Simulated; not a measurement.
# C2H6O2Si: one molecule under many settings

Aim: run C2H6O2Si under a spread of inputs, and see what each costs and gives.

The runs use an electronic-structure code, Gaussian basis; the settings change from run to run.

## 1. The molecule

An earlier PBE0-D4 in a triple-zeta def2 set relaxation fixed the geometry.

SMILES `C[SiH](O)C=O`, 11 atoms, charge 0, spin multiplicity 1.

Atoms are counted from 1 here; the program's logs count them from 0.

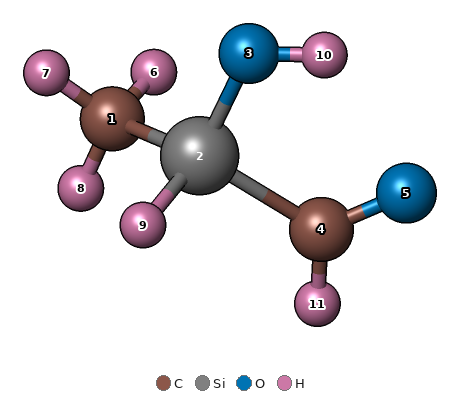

The geometry (carbon brown, silicon grey, oxygen blue, hydrogen pink); atoms are numbered from 1 in the order of the file.

## 2. B97M-V/x2c-TZVPPall

Options: unrestricted orbitals, a point charge of -1.00 e beside it.

Contents of in.yaml:

```yaml
crystal:
  periodic: [false, false, false]
  atoms:
    - {symbol: C, position_ang: [-0.779111, 1.235793, 0.656967]}
    - {symbol: Si, position_ang: [0.265437, -0.286893, 0.455358]}
    - {symbol: O, position_ang: [1.858147, 0.067673, 0.295751]}
    - {symbol: C, position_ang: [-0.143705, -1.216162, -1.180104]}
    - {symbol: O, position_ang: [0.753669, -1.390785, -1.974661]}
    - {symbol: H, position_ang: [-0.667485, 1.907792, -0.196533]}
    - {symbol: H, position_ang: [-0.483624, 1.778248, 1.558384]}
    - {symbol: H, position_ang: [-1.835097, 0.970575, 0.757068]}
    - {symbol: H, position_ang: [0.023592, -1.223386, 1.587911]}
    - {symbol: H, position_ang: [2.235209, -0.300345, -0.511982]}
    - {symbol: H, position_ang: [-1.161532, -1.599610, -1.427460]}
basis:
  gaussian: {orbitals: x2c-TZVPPall, point_charges: [{charge: -1.00, position_ang: [6.063, 0.415, -0.399]}]}
magnetization: {spin_polarized: true, initial_magnetization: 0}
hamiltonian: {xc: {name: B97M-V}}
```

Launch:

```bash
> dft run in.yaml --threads 4 --pin off --events-out ev --progress --plain --max-ram 10444MiB
```

Log:

```text
Functional definition: B97M-V
  name "B97M-V"
  cite "Mardirossian & Head-Gordon, J. Chem. Phys. 142, 074111 (2015) doi:10.1063/1.4907719"
  cite "Becke, J. Chem. Phys. 107, 8554 (1997) doi:10.1063/1.475007"
  cite "Vydrov & Van Voorhis, J. Chem. Phys. 133, 244103 (2010) doi:10.1063/1.3521275"
  # Of w^i u^j: cxij and so on, Table III.
  parameter cx00 = 1.000
  parameter cx01 = 1.308
  parameter cx02 = 1.901
  parameter cx10 = 0.416
  parameter cx11 = 3.070
  parameter css00 = 1.000
  parameter css02 = -1.855
  parameter css10 = -5.668
  parameter css32 = -20.497
  parameter css42 = -20.364
  parameter cos00 = 1.000
  parameter cos01 = 1.573
  parameter cos03 = -6.298
  parameter cos10 = 2.535
  parameter cos32 = -6.427
  parameter b = 6.0
  parameter c = 0.01
  gx(w, u) = cx00 + cx01*u + cx02*u^2 + (cx10 + cx11*u)*w
  gss(w, u) = css00 + css02*u^2 + css10*w + (css32*w^3 + css42*w^4)*u^2
  gos(w, u) = cos00 + cos01*u + cos03*u^3 + cos10*w + cos32*w^3*u^2
  exchange = spin_sum(e_x_unif_s*gx(b97_w, b97_u_x))
  correlation = spin_sum(e_c_pw_mod_same_spin*gss(b97_w, b97_u_same))
      + integral(e_c_pw_mod_opposite_spin*gos(b97_w_opposite, b97_u_opposite)) + vv10(b, c)
1318 factors; their error is unknown
mean field evaluation 1: about -14152.3724 eV, gradient 5.6e1 eV
mean field evaluation 2: about -14130.1413 eV, gradient 9.1e1 eV
mean field evaluation 4: about -14163.9638 eV, gradient 8.0e0 eV
mean field evaluation 8: about -14164.2186 eV, gradient 2.6e-1 eV
mean field evaluation 16: about -14164.1917 eV, gradient 2.8e-4 eV
mean field -14164.19168441 eV, -520.5244435680 hartree, gradient 5.9e-5 eV, S^2 0.000000; 0 other end points of the search recorded, 0 dependent functions left out
reference -14164.19174401 eV, -520.5244457582 hartree; 24, 24 occupied and 226, 226 virtual orbitals, 1318 factors
Total energy: -14164.19174401 eV, -520.5244457582 hartree
Relativity: scalar
```

Run time: 12 s. Hardware: 4 threads of Arm Neoverse V2, shared host; peak memory 0.55 GiB.

⟨S²⟩ 0.000.

## 3. r2SCAN50/def2-mTZVP

Set apart from the defaults: unrestricted orbitals, density fitting with cc-pVTZ-jkfit, finite nuclei.

Changes to in.yaml since step 2:

```diff
@@ -15,4 +15,5 @@
 basis:
-  gaussian: {orbitals: x2c-TZVPPall, point_charges: [{charge: -1.00, position_ang: [6.063, 0.415, -0.399]}]}
+  gaussian: {orbitals: def2-mTZVP, fitting: {mean_field: cc-pVTZ-jkfit}, nuclear_model: gaussian}
 magnetization: {spin_polarized: true, initial_magnetization: 0}
-hamiltonian: {xc: {name: B97M-V}}
+hamiltonian: {xc: {name: r2SCAN50}}
+output: {forces: true}
```

Same command.

Log, shortened:

```text
Functional definition: r2SCAN50
  name "r2SCAN50"
  cite "Bursch, Neugebauer, Ehlert & Grimme, J. Chem. Phys. 156, 134105 (2022) doi:10.1063/5.0086040"
  cite "Furness, Kaplan, Ning, Perdew & Sun, J. Phys. Chem. Lett. 11, 8208 (2020) doi:10.1021/acs.jpclett.0c02405"
  cite "Furness, Kaplan, Ning, Perdew & Sun, J. Phys. Chem. Lett. 11, 9248 (2020) doi:10.1021/acs.jpclett.0c03077"
  parent r2scan
[...]
617 factors; integrals over basis functions are off by at most 1.7e-1 eV
[...]
mean field -14140.63831198 eV, -519.6588730963 hartree, gradient 3.1e-5 eV, S^2 0.000000; 0 other end points of the search recorded, 0 dependent functions left out
[...]
reference -14140.63831982 eV, -519.6588733845 hartree; 24, 24 occupied and 102, 102 virtual orbitals, 617 factors
Total energy: -14140.63831982 eV, -519.6588733845 hartree
[...]
Atom 1 at     0.265437    -0.286893     0.455358 Å, force     0.193462    -0.015368     0.052238 eV/Å
Atom 2 at     1.858147     0.067673     0.295751 Å, force    -0.201737    -0.275130    -0.386814 eV/Å
Atom 3 at    -0.143705    -1.216162    -1.180104 Å, force     0.282880    -0.143531    -0.446995 eV/Å
Atom 4 at     0.753669    -1.390785    -1.974661 Å, force    -0.627136     0.118529     0.557324 eV/Å
Atom 5 at    -0.667485     1.907792    -0.196533 Å, force    -0.050740    -0.162350     0.259018 eV/Å
Atom 6 at    -0.483624     1.778248     1.558384 Å, force    -0.111405    -0.117791    -0.266781 eV/Å
Atom 7 at    -1.835097     0.970575     0.757068 Å, force     0.282087     0.126743    -0.020743 eV/Å
Atom 8 at     0.023592    -1.223386     1.587911 Å, force     0.035114     0.135093    -0.181051 eV/Å
Atom 9 at     2.235209    -0.300345    -0.511982 Å, force    -0.132551     0.179547     0.371712 eV/Å
Atom 10 at    -1.161532    -1.599610    -1.427460 Å, force     0.379907     0.121085     0.053168 eV/Å
Dipole moment:    -0.471061     0.092643     0.156529 e Å
```

It took 3.6 s on 4 threads of Arm Neoverse V2, shared host; peak memory 0.47 GiB.

Largest force 0.847 eV/Å, dipole 2.43 D, ⟨S²⟩ 0.000.

## 4. PBEsol/def2-SVPD

This run has multiplicity 3, a grid of angular degree 23, D4 dispersion, high accuracy.

Changes to in.yaml since step 3:

```diff
@@ -15,5 +15,6 @@
 basis:
-  gaussian: {orbitals: def2-mTZVP, fitting: {mean_field: cc-pVTZ-jkfit}, nuclear_model: gaussian}
-magnetization: {spin_polarized: true, initial_magnetization: 0}
-hamiltonian: {xc: {name: r2SCAN50}}
+  gaussian: {orbitals: def2-SVPD, final_grid: {core_spheres: 8, valence_spheres: 7, degree: 23}}
+magnetization: {spin_polarized: true, initial_magnetization: 2}
+hamiltonian: {xc: {name: PBEsol}, dispersion: d4}
+accuracy: high
 output: {forces: true}
```

Launched as before.

Log, shortened:

```text
Functional definition: PBEsol
  name "PBEsol"
  cite "Perdew et al., Phys. Rev. Lett. 100, 136406 (2008) doi:10.1103/PhysRevLett.100.136406"
  cite "Perdew, Burke & Ernzerhof, Phys. Rev. Lett. 77, 3865 (1996) doi:10.1103/PhysRevLett.77.3865"
  parent pbesol
[...]
3156 factors; integrals over basis functions are off by at most 3.8e-9 eV
[...]
mean field -14086.28067083 eV, -517.6612666290 hartree, gradient 2.2e-8 eV, S^2 2.003088; 1 other end points of the search recorded, 0 dependent functions left out
[...]
reference -14086.28067676 eV, -517.6612668471 hartree; 25, 23 occupied and 133, 135 virtual orbitals, 3156 factors
Total energy: -14086.35195541 eV, -517.6638862889 hartree
Atom 0 at    -0.779111     1.235793     0.656967 Å, force     0.197134    -0.324251    -0.131758 eV/Å
Atom 1 at     0.265437    -0.286893     0.455358 Å, force    -1.239500    -0.157345    -0.146065 eV/Å
Atom 2 at     1.858147     0.067673     0.295751 Å, force     0.791337     0.392251     0.253123 eV/Å
Atom 3 at    -0.143705    -1.216162    -1.180104 Å, force    -2.893772     0.540933     2.321342 eV/Å
Atom 4 at     0.753669    -1.390785    -1.974661 Å, force     3.338033    -0.605521    -2.770933 eV/Å
Atom 5 at    -0.667485     1.907792    -0.196533 Å, force     0.063078     0.327721    -0.460223 eV/Å
Atom 6 at    -0.483624     1.778248     1.558384 Å, force     0.205373     0.276744     0.576243 eV/Å
Atom 7 at    -1.835097     0.970575     0.757068 Å, force    -0.534309    -0.173192     0.042724 eV/Å
Atom 8 at     0.023592    -1.223386     1.587911 Å, force    -0.021402    -0.219169     0.322338 eV/Å
Atom 9 at     2.235209    -0.300345    -0.511982 Å, force     0.445872    -0.141794    -0.386294 eV/Å
Atom 10 at    -1.161532    -1.599610    -1.427460 Å, force    -0.351844     0.083624     0.379503 eV/Å
Dipole moment:    -0.358224     0.108846     0.092325 e Å
```

Run time: 4.5 s. Hardware: 4 threads of Arm Neoverse V2, shared host; peak memory 0.62 GiB.

Largest force 4.380 eV/Å, dipole 1.85 D, ⟨S²⟩ 2.003.

## 5. CAM-B3LYP/def2-mTZVP

Set apart from the defaults: D4 dispersion, the search for lower states set to full.

Changes to in.yaml since step 4:

```diff
@@ -15,6 +15,5 @@
 basis:
-  gaussian: {orbitals: def2-SVPD, final_grid: {core_spheres: 8, valence_spheres: 7, degree: 23}}
-magnetization: {spin_polarized: true, initial_magnetization: 2}
-hamiltonian: {xc: {name: PBEsol}, dispersion: d4}
-accuracy: high
+  gaussian: {orbitals: def2-mTZVP}
+hamiltonian: {xc: {name: CAM-B3LYP}, dispersion: d4}
+scf: {lower_state_search: full}
 output: {forces: true}
```

Launched as before.

Log, shortened:

```text
Functional definition: CAM-B3LYP
  name "CAM-B3LYP"
  cite "Yanai, Tew & Handy, Chem. Phys. Lett. 393, 51 (2004) doi:10.1016/j.cplett.2004.06.011"
  cite "Iikura, Tsuneda, Yanai & Hirao, J. Chem. Phys. 115, 3540 (2001) doi:10.1063/1.1383587"
  cite "Becke, Phys. Rev. A 38, 3098 (1988) doi:10.1103/PhysRevA.38.3098"
  cite "Lee, Yang & Parr, Phys. Rev. B 37, 785 (1988) doi:10.1103/PhysRevB.37.785"
  cite "Vosko, Wilk & Nusair, Can. J. Phys. 58, 1200 (1980) doi:10.1139/p80-159"
[...]
  # Exact exchange under (alpha + beta erf(omega r))/r, Becke's under what is left of 1/r.
[...]
1172 factors; integrals over basis functions are off by at most 1.1e-3 eV
374 factors; integrals over basis functions are off by at most 1.7e-5 eV
[...]
mean field -14144.27757444 eV, -519.7926135251 hartree, gradient 6.8e-5 eV, S^2 0.000000; 0 other end points of the search recorded, 0 dependent functions left out
[...]
Atom 1 at     0.265437    -0.286893     0.455358 Å, force    -0.213679    -0.163213     0.163117 eV/Å
Atom 2 at     1.858147     0.067673     0.295751 Å, force     0.038729     0.070358     0.089384 eV/Å
Atom 3 at    -0.143705    -1.216162    -1.180104 Å, force    -0.272706     0.029815     0.178883 eV/Å
Atom 4 at     0.753669    -1.390785    -1.974661 Å, force     0.175389    -0.050084    -0.180193 eV/Å
Atom 5 at    -0.667485     1.907792    -0.196533 Å, force    -0.033976    -0.011336     0.077803 eV/Å
Atom 6 at    -0.483624     1.778248     1.558384 Å, force    -0.058532     0.008319    -0.075691 eV/Å
Atom 7 at    -1.835097     0.970575     0.757068 Å, force     0.048661     0.073938     0.001629 eV/Å
Atom 8 at     0.023592    -1.223386     1.587911 Å, force     0.020156     0.076620    -0.096921 eV/Å
Atom 9 at     2.235209    -0.300345    -0.511982 Å, force     0.182534    -0.052515    -0.174778 eV/Å
Atom 10 at    -1.161532    -1.599610    -1.427460 Å, force     0.112537     0.031346     0.008126 eV/Å
Dipole moment:    -0.456591     0.086879     0.146851 e Å
```

It took 1.9 s on 4 threads of Arm Neoverse V2, shared host; peak memory 0.47 GiB.

Largest force 0.328 eV/Å, dipole 2.34 D.

## 6. LC-wPBE/STO-3G

Options: high accuracy.

Changes to in.yaml since step 5:

```diff
@@ -15,5 +15,4 @@
 basis:
-  gaussian: {orbitals: def2-mTZVP}
-hamiltonian: {xc: {name: CAM-B3LYP}, dispersion: d4}
-scf: {lower_state_search: full}
-output: {forces: true}
+  gaussian: {orbitals: STO-3G}
+hamiltonian: {xc: {name: LC-wPBE}}
+accuracy: high
```

Same command.

Log, shortened:

```text
Functional definition: LC-wPBE
  name "LC-wPBE"
  cite "Vydrov & Scuseria, J. Chem. Phys. 125, 234109 (2006) doi:10.1063/1.2409292"
  cite "Heyd & Scuseria, J. Chem. Phys. 120, 7274 (2004) doi:10.1063/1.1668634"
  cite "Ernzerhof & Perdew, J. Chem. Phys. 109, 3313 (1998) doi:10.1063/1.476928"
  cite "Perdew, Burke & Ernzerhof, Phys. Rev. Lett. 77, 3865 (1996) doi:10.1103/PhysRevLett.77.3865"
  parent pbe
[...]
753 factors; integrals over basis functions are off by at most 3.9e-9 eV
344 factors; integrals over basis functions are off by at most 8.1e-10 eV
[...]
mean field -13962.20946065 eV, -513.1017337534 hartree, gradient 9.0e-8 eV, S^2 0.000000; 0 other end points of the search recorded, 0 dependent functions left out
reference -13962.20946065 eV, -513.1017337534 hartree; 24, 24 occupied and 11, 11 virtual orbitals, 753 factors
Total energy: -13962.20946065 eV, -513.1017337534 hartree
```

It took 1 s on 4 threads of Arm Neoverse V2, shared host; peak memory 0.47 GiB.

[end of part 1 of 2]
